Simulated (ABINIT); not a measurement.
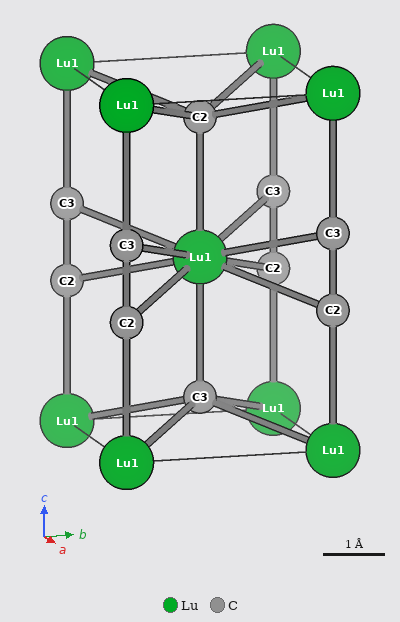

**Figure 1.** The structure (ball-and-stick view of the cell 2 times as large as that of the calculation, set on its symmetry axes, seen slightly off an axis; atoms are numbered from 1 in the order of the input). An atom can appear more than once, as a periodic image.

# LuC₂: positron calculation (part 1 of 2)

The run: positron calculation of LuC₂ (I4/mmm, 3 atoms in the cell). Method and program: Kohn-Sham DFT of a periodic cell, PBEsol, JTH PAW PBE v2.0, no spin polarisation (ABINIT 10.8.3).

The structure derives from a Materials Project entry.

**Log**
```
.Version 10.8.3 of ABINIT
 DATASET    1 : space group I4/m m m (#139); Bravais tI (body-center tetrag.)
================================================================================
 Values of the parameters that define the memory need for DATASET  1.
     intxc =       0    ionmov =       0      iscf =      17    lmnmax =      32
     lnmax =       8     mgfft =      30  mpssoang =       4    mqgrid =    3001
     natom =       3  nloc_mem =       2    nspden =       1   nspinor =       1
    nsppol =       1      nsym =      16    n1xccc =       1    ntypat =       2
    occopt =       3   xclevel =       2
       mpw =         890          nfft =       27000          nkpt =          40
 PAW method is used; the additional fine FFT grid is defined by:
   mgfftf=        40    nfftf =     64000
================================================================================
================================================================================

 DATASET    2 : space group I4/m m m (#139); Bravais tI (body-center tetrag.)
================================================================================
 Values of the parameters that define the memory need for DATASET  2.
     intxc =       0    ionmov =       0      iscf =      17    lmnmax =      32
     lnmax =       8     mgfft =      30  mpssoang =       4    mqgrid =    3001
     natom =       3  nloc_mem =       2    nspden =       1   nspinor =       1
    nsppol =       1      nsym =      16    n1xccc =       1    ntypat =       2
    occopt =       2   xclevel =       2
       mpw =         432          nfft =       27000          nkpt =           1
 PAW method is used; the additional fine FFT grid is defined by:
   mgfftf=        40    nfftf =     64000
================================================================================
================================================================================

--------------------------------------------------------------------------------
------------- Echo of variables that govern the present computation ------------
--------------------------------------------------------------------------------
 -outvars: echo values of preprocessed input variables --------
            acell      1.0000000000E+00  1.0000000000E+00  1.0000000000E+00 Bohr
              amu      1.74967000E+02  1.20110000E+01
             ecut      1.70000000E+01 Hartree
           getden1          0
           getden2          1
              ixc     -116133
      ixcpositron1          1
      ixcpositron2          3
           jdtset        1    2
           kptopt1          1
           kptopt2          0
         kptrlatt        7    0    0      0    7    0      0    0    7
          kptrlen1     4.71701795E+01
          kptrlen2     3.00000000E+01
            natom           3
            nband1         21
            nband2          1
           ndtset           2
            ngfft          30      30      30
          ngfftdg          40      40      40
             nkpt1         40
             nkpt2          1
            nline1          4
            nline2         10
           nnsclo1          0
           nnsclo2          2
         npulayit           2
            nstep          80
             nsym          16
           ntypat           2
           occopt1          3
           occopt2          2
        optforces1          2
        optforces2          0
        optstress1          1
        optstress2          0
        pawecutdg      3.40000000E+01 Hartree
          pawovlp      3.0000000000E+01
         positron1          0
         positron2          1
           prtden1          1
           prtden2          0
        prtebands           0
           prteig           0
            prtwf           0
            rprim     -3.3692985345E+00  3.3692985345E+00  5.7238859491E+00
                       3.3692985345E+00 -3.3692985345E+00  5.7238859491E+00
                       3.3692985345E+00  3.3692985345E+00 -5.7238859491E+00
           shiftk1     0.00000000E+00  0.00000000E+00  0.00000000E+00
           shiftk2     5.00000000E-01  5.00000000E-01  5.00000000E-01
          spgroup         139
           toldfe1     0.00000000E+00 Hartree
           toldfe2     1.00000000E-07 Hartree
           tolvrs1     1.00000000E-10
           tolvrs2     0.00000000E+00
           tsmear1     1.83747000E-03 Hartree
           tsmear2     1.00000000E-02 Hartree
            typat      1  2  2
           useylm           1
           xangst      0.0000000000E+00  0.0000000000E+00  0.0000000000E+00
                       5.7093842592E-17 -2.1917423919E-17  2.3750784477E+00
                       8.6740768773E-17 -3.2195845026E-17  3.6828215523E+00
            xcart      0.0000000000E+00  0.0000000000E+00  0.0000000000E+00
                       1.0789172597E-16 -4.1417928591E-17  4.4882477937E+00
                       1.6391629693E-16 -6.0841329492E-17  6.9595241044E+00
             xred      0.0000000000E+00  0.0000000000E+00  0.0000000000E+00
                       3.9206300000E-01  3.9206300000E-01  9.8646345375E-18
                       6.0793700000E-01  6.0793700000E-01  1.5296205780E-17
            znucl       71.00000    6.00000

================================================================================

 chkinp: Checking input parameters for consistency, jdtset=   1.

 chkinp: Checking input parameters for consistency, jdtset=   2.

================================================================================
== DATASET  1 ==================================================================

--- !DatasetInfo
iteration_state: {dtset: 1, }
dimensions: {natom: 3, nkpt: 40, mband: 21, nsppol: 1, nspinor: 1, nspden: 1, mpw: 890, }
cutoff_energies: {ecut:  17.0, pawecutdg:  34.0, }
electrons: {nelect:   3.30000000E+01, charge:   0.00000000E+00, occopt:   3.00000000E+00, tsmear:   1.83747000E-03, }
meta: {optdriver: 0, ionmov: 0, optcell: 0, iscf: 17, paral_kgb: 0, }
...

 Real(R)+Recip(G) space primitive vectors, cartesian coordinates (Bohr,Bohr^-1):
 R(1)= -3.3692985  3.3692985  5.7238859  G(1)=  0.0000000  0.1483988  0.0873532
 R(2)=  3.3692985 -3.3692985  5.7238859  G(2)=  0.1483988  0.0000000  0.0873532
 R(3)=  3.3692985  3.3692985 -5.7238859  G(3)=  0.1483988  0.1483988  0.0000000
 Unit cell volume ucvol=  2.5991417E+02 bohr^3
 Angles (23,13,12)=  1.26204632E+02  1.26204632E+02  7.95520740E+01 degrees

 Coarse grid specifications (used for wave-functions):

 getcut: wavevector=  0.0000  0.0000  0.0000  ngfft=  30  30  30
         ecut(hartree)=     17.000   => boxcut(ratio)=   2.17066

 Fine grid specifications (used for densities):

 getcut: wavevector=  0.0000  0.0000  0.0000  ngfft=  40  40  40
         ecut(hartree)=     34.000   => boxcut(ratio)=   2.04652

--- Pseudopotential description ------------------------------------------------
- pspini: atom type   1  psp file is ./Lu.GGA_PBE-JTH.xml
 Pseudopotential format is: paw10
 basis_size (lnmax)=  8 (lmn_size= 32), orbitals=   0   0   1   1   2   2   3   3
 Spheres core radius: rc_sph= 2.50723334
 Shapefunction is SIN type: shapef(r)=[sin(pi*r/rshp)/(pi*r/rshp)]**2
 Radius for shape functions =  2.31030136
 Compensation charge density is not taken into account in XC energy/potential

- pspini: atom type   2  psp file is ./C.GGA_PBE-JTH.xml
 Pseudopotential format is: paw10
 basis_size (lnmax)=  4 (lmn_size=  8), orbitals=   0   0   1   1
 Spheres core radius: rc_sph= 1.50736703
 Shapefunction is SIN type: shapef(r)=[sin(pi*r/rshp)/(pi*r/rshp)]**2
 Radius for shape functions =  1.30052589
 Compensation charge density is not taken into account in XC energy/potential

   2.75140959E+03                                ecore*ucvol(ha*bohr**3)
--------------------------------------------------------------------------------

================================================================================

--- !BeginCycle
iteration_state: {dtset: 1, }
solver: {iscf: 17, nstep: 80, nline: 4, wfoptalg: 10, }
tolerances: {tolvrs: 1.00E-10, }
...

     iter   Etot(hartree)      deltaE(h)  residm     nres2
 ETOT  1  -286.12942321009    -2.861E+02 1.074E+01 1.978E+01
 ETOT  2  -289.15790335986    -3.028E+00 6.213E-01 2.414E+01
 ETOT  3  -289.12031855772     3.758E-02 3.519E-01 6.564E+00
 ETOT  4  -289.14104051449    -2.072E-02 1.172E+00 6.009E+00
 ETOT  5  -289.12873890678     1.230E-02 4.914E-02 2.622E+00
 ETOT  6  -289.11753499602     1.120E-02 7.893E-02 6.021E-01
 ETOT  7  -289.11559536149     1.940E-03 5.822E-02 2.276E-01
 ETOT  8  -289.11646767945    -8.723E-04 6.797E-03 1.353E-01
 ETOT  9  -289.11649115084    -2.347E-05 2.963E-02 2.989E-02
 ETOT 10  -289.11633407190     1.571E-04 5.179E-03 6.300E-03
 ETOT 11  -289.11688772160    -5.536E-04 1.682E-03 1.006E-02
 ETOT 12  -289.11694557056    -5.785E-05 2.788E-03 1.523E-02
 ETOT 13  -289.11685937329     8.620E-05 2.232E-03 2.433E-03
 ETOT 14  -289.11686587348    -6.500E-06 1.454E-03 1.767E-03
 ETOT 15  -289.11685463382     1.124E-05 2.148E-03 1.040E-04
 ETOT 16  -289.11686971651    -1.508E-05 5.036E-04 6.230E-04
 ETOT 17  -289.11689161360    -2.190E-05 7.986E-04 2.686E-03
 ETOT 18  -289.11688839260     3.221E-06 3.445E-04 2.276E-03
 ETOT 19  -289.11688534317     3.049E-06 3.684E-04 1.004E-03
 ETOT 20  -289.11688189703     3.446E-06 5.485E-04 3.924E-04
 ETOT 21  -289.11687816575     3.731E-06 1.971E-04 9.164E-06
 ETOT 22  -289.11688222796    -4.062E-06 1.118E-04 2.015E-04
 ETOT 23  -289.11688226804    -4.008E-08 1.098E-04 1.919E-04
 ETOT 24  -289.11688209782     1.702E-07 7.159E-05 1.702E-04
 ETOT 25  -289.11688136542     7.324E-07 1.060E-04 2.453E-05
 ETOT 26  -289.11688109672     2.687E-07 8.060E-05 1.449E-05
 ETOT 27  -289.11688104652     5.019E-08 9.288E-05 1.226E-06
 ETOT 28  -289.11688120156    -1.550E-07 7.977E-05 9.844E-06
 ETOT 29  -289.11688126422    -6.266E-08 6.709E-05 5.893E-06
 ETOT 30  -289.11688131231    -4.808E-08 6.342E-05 1.223E-05
 ETOT 31  -289.11688133379    -2.148E-08 5.929E-05 1.025E-05
 ETOT 32  -289.11688129023     4.356E-08 5.567E-05 7.348E-06
 ETOT 33  -289.11688124419     4.605E-08 5.158E-05 3.203E-06
 ETOT 34  -289.11688125793    -1.374E-08 4.987E-05 3.917E-06
 ETOT 35  -289.11688125331     4.620E-09 3.971E-05 7.726E-07
 ETOT 36  -289.11688124878     4.531E-09 4.679E-05 4.210E-07
 ETOT 37  -289.11688124819     5.850E-10 3.751E-05 2.943E-08
 ETOT 38  -289.11688125206    -3.872E-09 4.521E-05 1.417E-07
 ETOT 39  -289.11688125386    -1.795E-09 3.497E-05 3.851E-07
 ETOT 40  -289.11688125354     3.165E-10 4.472E-05 3.893E-07
 ETOT 41  -289.11688125183     1.716E-09 2.367E-05 9.274E-08
 ETOT 42  -289.11688125261    -7.801E-10 5.209E-05 8.112E-08
 ETOT 43  -289.11688125209     5.153E-10 1.904E-05 3.091E-08
 ETOT 44  -289.11688125198     1.161E-10 5.607E-05 5.052E-09
 ETOT 45  -289.11688125194     4.007E-11 1.759E-05 1.996E-09
 ETOT 46  -289.11688125200    -6.372E-11 5.198E-05 5.723E-10
 ETOT 47  -289.11688125202    -1.785E-11 1.611E-05 1.223E-09
 ETOT 48  -289.11688125205    -3.632E-11 4.768E-05 1.849E-09
 ETOT 49  -289.11688125206    -5.798E-12 1.465E-05 2.094E-09
 ETOT 50  -289.11688125210    -4.604E-11 4.348E-05 4.385E-09
 ETOT 51  -289.11688125197     1.300E-10 1.321E-05 7.956E-10
 ETOT 52  -289.11688125198    -1.307E-12 3.921E-05 1.154E-09
 ETOT 53  -289.11688125200    -2.132E-11 1.186E-05 4.628E-11

 At SCF step   53       nres2   =  4.63E-11 < tolvrs=  1.00E-10 =>converged.

 Cartesian components of stress tensor (hartree/bohr^3)
  sigma(1 1)=  1.12638427E-04  sigma(3 2)=  0.00000000E+00
  sigma(2 2)=  1.12638427E-04  sigma(3 1)=  0.00000000E+00
  sigma(3 3)=  1.23868032E-04  sigma(2 1)=  0.00000000E+00

--- !ResultsGS
iteration_state: {dtset: 1, }
comment   : Summary of ground state results
lattice_vectors:
- [ -3.3692985,   3.3692985,   5.7238859, ]
- [  3.3692985,  -3.3692985,   5.7238859, ]
- [  3.3692985,   3.3692985,  -5.7238859, ]
lattice_lengths: [   7.44763,    7.44763,    7.44763, ]
lattice_angles: [126.205, 126.205,  79.552, ] # degrees, (23, 13, 12)
lattice_volume:   2.5991417E+02
convergence: {deltae: -2.132E-11, res2:  4.628E-11, residm:  1.186E-05, diffor: null, }
etotal    :  -2.89116881E+02
entropy   :   0.00000000E+00
fermie    :   2.77959784E-01
cartesian_stress_tensor: # hartree/bohr^3
- [  1.12638427E-04,   0.00000000E+00,   0.00000000E+00, ]
- [  0.00000000E+00,   1.12638427E-04,   0.00000000E+00, ]
- [  0.00000000E+00,   0.00000000E+00,   1.23868032E-04, ]
pressure_GPa:  -3.4241E+00
xred      :
- [  0.0000E+00,   0.0000E+00,   0.0000E+00, Lu]
- [  3.9206E-01,   3.9206E-01,   9.8646E-18,  C]
- [  6.0794E-01,   6.0794E-01,   1.5296E-17,  C]
cartesian_forces: # hartree/bohr
- [ -1.58090463E-19,  -8.58103182E-20,  -0.00000000E+00, ]
- [ -1.72070217E-19,  -9.97900723E-20,  -1.48780157E-03, ]
- [  3.30160680E-19,   1.85600390E-19,   1.48780157E-03, ]
force_length_stats: {min:   1.79877751E-19, max:   1.48780157E-03, mean:   9.91867715E-04, }
...

 Integrated electronic density in atomic spheres:
 ------------------------------------------------
 Atom  Sphere_radius  Integrated_density
    1        2.50723         22.77003715
    2        1.50737          2.54263114
    3        1.50737          2.54263114

================================================================================

 ----iterations are completed or convergence reached----

 Mean square residual over all n,k,spin=   21.797E-09; max=  11.864E-06
 reduced coordinates (array xred) for    3 atoms
       0.000000000000      0.000000000000      0.000000000000
       0.392063000000      0.392063000000      0.000000000000
       0.607937000000      0.607937000000      0.000000000000
 rms dE/dt=  6.9533E-03; max dE/dt=  8.5160E-03; dE/dt below (all hartree)
    1       0.000000000000      0.000000000000      0.000000000000
    2       0.008516006520      0.008516006520     -0.008516006520
    3      -0.008516006520     -0.008516006520      0.008516006520

 cartesian coordinates (angstrom) at end:
    1      0.00000000000000     0.00000000000000     0.00000000000000
    2      0.00000000000000    -0.00000000000000     2.37507844770000
    3      0.00000000000000    -0.00000000000000     3.68282155230000
```

Cost: the ABINIT run behind this (3 atoms in its input) took 2.2 min of wall time on one thread of Arm Neoverse V1. Command: `abinit run.abi > log 2>&1`. The host was shared, so the time is rough.
